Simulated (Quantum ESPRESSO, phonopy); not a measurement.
# Grüneisen parameters and expansion of CaS (Fm-3m), part 8 of 8

Which modes of CaS drive its thermal expansion?

Measurements to reproduce:
- heat capacity C_P per formula unit 47.4 J/mol/K near room temperature (given in “High-Throughput Prediction of Finite-Temperature Properties using the Quasi-Harmonic Approximation”, 2016, arXiv:1603.06924)

Quantum ESPRESSO 7.5; DFT LDA, scalar-relativistic, plane waves, PseudoDojo norm-conserving pseudopotentials.

So far. Step 28 (Phonons, V/V0 1.05): No mode is imaginary beyond numerical noise along the path. The highest zone-centre mode (no LO–TO term) moved by -10.2 % for a volume change of +5.0 %. Step 28 (Phonons, V/V0 1.05): The time given is that of the 2 pw.x runs on displaced cells behind this step.

The database entry behind the starting cell differs from later determinations by our own check (0.1 to 0.3 % short, probably kX units), so it need not match the best structure at ambient conditions.

### Step 29. How the modes move with volume

This step: DFT LDA, scalar-relativistic, plane waves, PseudoDojo norm-conserving pseudopotentials (phonopy 4.10.0).

This step gave:

| Item | Value |
| --- | --- |
| share of modes with a negative Grüneisen parameter | 0 |

Mean Grüneisen, by row:

```csv
T (K),heat-capacity-weighted mean,root mean square
50,1.109,1.291
100,1.334,1.478
200,1.411,1.537
300,1.425,1.548
500,1.432,1.553
800,1.435,1.555
```

Table of mean mode Grueneisen parameter by wavenumber:

```csv
wavenumber (cm⁻¹),mean mode Grueneisen parameter
6,-
29,1.01
41,0.547
64,0.779
88,0.937
112,0.78
123,0.55
147,1.03
170,1.3
182,0.776
205,1.59
229,1.83
240,1.89
264,1.88
288,1.14
311,1.06
323,1.05
346,1.06
```

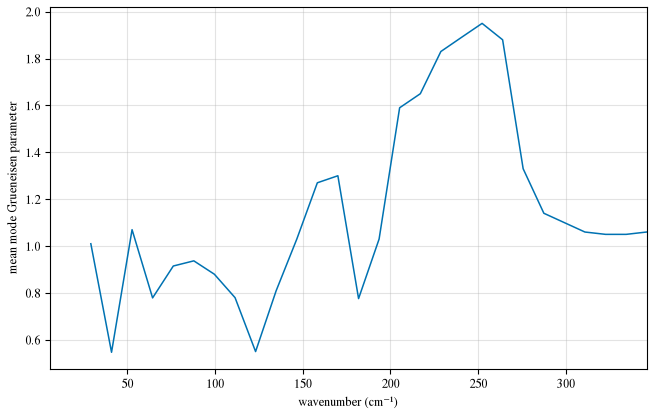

Mean mode Grueneisen parameter against wavenumber.

Volume series, by row:

```csv
V/V0,V (Å³/atom),pressure (GPa),E - E0 (meV/atom),gap (eV),zero-point energy (meV/atom),lowest on the path (cm⁻¹),highest at Gamma without the LO-TO term (cm⁻¹)
0.97,20.87,2.19,4.302,1.885,40.44,0,257.6
0.985,21.19,1.051,1.047,1.93,39.53,0,249.8
1,21.51,-0.004,0,1.973,38.64,0,242.1
1.015,21.83,-0.979,0.996,2.014,37.77,0,234.6
1.03,22.16,-1.883,3.883,2.052,36.92,0,227.2
1.05,22.59,-2.984,10.43,2.101,35.81,0,217.4
```

Table of optical frequency at Gamma without the LO-TO term, mode 4 by V/V0:

```csv
V/V0,"optical frequency at Gamma without the LO-TO term, mode 4 (cm⁻¹)"
0.9700,258
0.9850,250
1.0000,242
1.0150,235
1.0300,227
1.0500,217
```

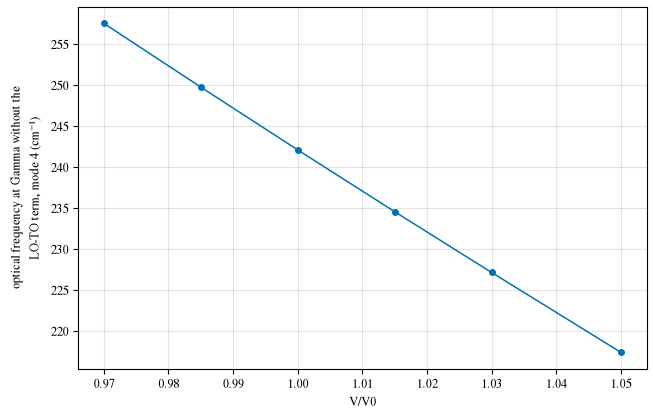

Optical frequency at Gamma without the LO-TO term, mode 4 against V/V0.

Grüneisen at points, by row:

```csv
point,branch,frequency (cm⁻¹),mode Grüneisen parameter
Γ,4,242.1,2.09
Γ,6,352.8,1.07
X,1,122,0.01
X,3,185.1,0.25
X,4,249.8,2.2
X,6,267,2.15
U,1,138.5,1.04
U,2,174,0.17
U,3,188.3,0.68
U,4,236,2.13
U,5,252.5,1.94
U,6,266.5,2.15
K,1,138.5,1.04
K,2,174,0.17
K,3,188.3,0.68
K,4,236,2.13
K,5,252.5,1.94
K,6,266.5,2.15
L,1,173.2,2.05
L,3,209.1,1.79
L,5,271.8,1.13
L,6,284.6,1.06
W,1,161.2,0.13
W,3,196.8,1.74
W,4,216.5,1.57
W,5,262.9,2.16
```

### Step 30. Free-energy fit

This step gave:

- volume expansion coefficient at 300 K: 39.95 1e-6/K
- isothermal bulk modulus at 300 K: 63.6 GPa
- C_P at 300 K: 23.36 J/mol-atom/K
- Grüneisen parameter at 300 K: 1.455

The energy (each curve on its own zero) by volume; values in meV/atom:

```csv
volume (Å³/atom),static,F at 0 K,F at 300 K,F at 900 K
20.865,4.3,6.55,8.98,17.2
21.188,1.05,2.39,3.9,8.97
21.511,0,0.46,1.02,2.87
21.833,1,0.58,0.19,-1.21
22.156,3.88,2.62,1.24,-3.44
22.586,10.4,8.06,5.33,-3.78
```

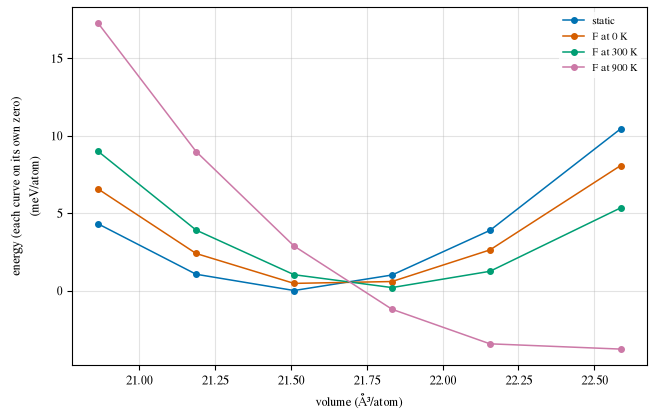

Energy (each curve on its own zero) against volume.

Phonopy-qha, vinet fit of F(V) at each temperature; no electronic free energy. Qha vinet, by row:

```csv
T (K),fitted volume (Å³/atom),alpha_V (1e-6/K),B_T (GPa),C_P (J/mol-atom/K),Grueneisen
100,21.67,19.87,66.04,12.76,1.332
150,21.69,29.66,65.5,18.2,1.402
200,21.73,34.89,64.89,20.94,1.43
250,21.77,37.94,64.26,22.44,1.445
300,21.81,39.95,63.6,23.36,1.455
350,21.86,41.41,62.94,23.97,1.462
400,21.9,42.58,62.26,24.41,1.469
450,21.95,43.58,61.58,24.75,1.475
500,22,44.48,60.88,25.02,1.481
550,22.05,45.31,60.18,25.25,1.487
600,22.1,46.12,59.47,25.45,1.493
650,22.15,46.91,58.75,25.64,1.499
700,22.2,47.69,58.02,25.82,1.505
750,22.25,48.48,57.29,25.98,1.512
800,22.31,49.28,56.55,26.14,1.518
```

The volume expansion coefficient, phonopy-qha, Vinet by temperature:

```csv
temperature (K),"volume expansion coefficient, phonopy-qha, Vinet (1e-6/K)"
75,12.6
125,25.5
200,34.9
250,37.9
300,40.0
375,42.0
425,43.1
475,44.0
525,44.9
600,46.1
650,46.9
700,47.7
775,48.9
825,49.7
```

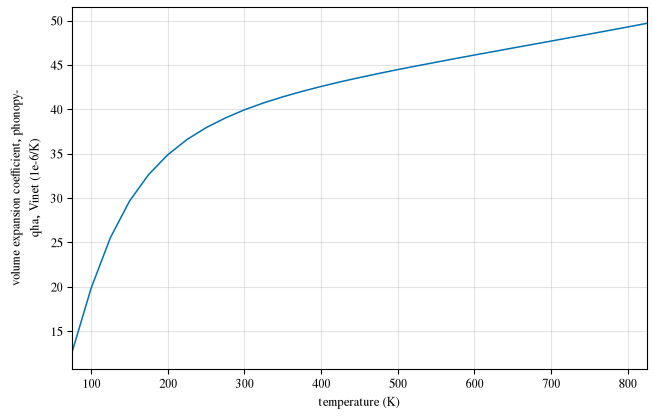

Volume expansion coefficient, phonopy-qha, Vinet against temperature.

The fit gives a volume expansion of 40.0 × 10⁻⁶/K at 300 K.

### Step 31. What came out

| Quantity | Value |
| --- | --- |
| volume expansion coefficient at 300 K | 39.95 1e-6/K |
| isothermal bulk modulus at 300 K | 63.6 GPa |
| C_P at 300 K | 23.36 J/mol-atom/K |
| Grüneisen parameter at 300 K | 1.455 |
| mean mode Grüneisen parameter at 300 K | 1.43 |

What this shows: Near room temperature CaS expands by 40.0 × 10⁻⁶/K in volume by LDA, with C_P = 23.4 J/(mol K) per mole of atoms and B_T = 63.6 GPa. The q-mesh is coarse, and the expansion can converge slowly with it. The table stops at 825 K because beyond it the fitted volume comes within 1 % of the largest computed cell, where the fit loses its support. C_P at room temperature is 94 % of the classical 3R an atom. A measured heat capacity per formula unit near room temperature is 47.4 J/mol/K (arXiv:1603.06924); the calculated 46.7 J/mol/K differs by -1 %. The heat-capacity-weighted Grüneisen parameter goes from 1.11 at 50 K to 1.44 at 800 K. Weighting γ by the density of states and each mode's heat capacity at 300 K, modes below 120 cm⁻¹ give about 4 % of the sum of γC that drives the expansion, those up to 240 cm⁻¹ 53 % and the rest 43 %. Among the labelled points γ is largest for branch 4 at X (250 cm⁻¹, 2.2) and smallest for branch 1 at X (122 cm⁻¹, 0.01). The supercell is small: only its own wavevectors are exact, and branches between them are interpolated and can be misplaced.

Measured cost of this study's runs, whether or not they are used above (LDA, CaS, cutoff 72 Ry), on shared hosts:

| program | run | atoms | k-mesh | supercell | hardware | runs | wall time |
| --- | --- | --- | --- | --- | --- | --- | --- |
| Quantum ESPRESSO's pw.x | SCF | 2 | 6×6×6 | – | 8 MPI ranks of Arm Neoverse V1 | 1 | 2.7 s |
| Quantum ESPRESSO's pw.x | cell relaxation | 2 | 8×8×8 | – | 8 MPI ranks of Arm Neoverse V1 | 1 | 24 s |
| Quantum ESPRESSO's pw.x | SCF | 2 | 8×8×8 | – | 8 MPI ranks of Arm Neoverse V1 | 6 | 3.8 to 6.3 s each |
| Quantum ESPRESSO's ph.x | phonons by linear response | 2 | 8×8×8 | – | 8 MPI ranks of Arm Neoverse V1 | 6 | 52 to 84 s each |
| Quantum ESPRESSO's pw.x | SCF | 16 in the unit cell | 3×3×3 | 2×2×2 | 4 MPI ranks of Arm Neoverse V1 | 7 | 2.5 to 4.1 min each |

Each time is that of one step. Some steps read the files of earlier runs, which need not all be listed here.

[Logs are printed without paths, hosts, clocks, repeated set-up lines and the standing remarks that a program may print on its own settings, such as how far it seeks lower states.]

[Hosts, paths, dates, database ids (printed as entryN), source tags and the programs' standing remarks are cut or masked in the printed files.]

[A step with changed settings may run another functional than the one named; its input shows which.]

[Of the runs on displaced cells, only some may be shown.]
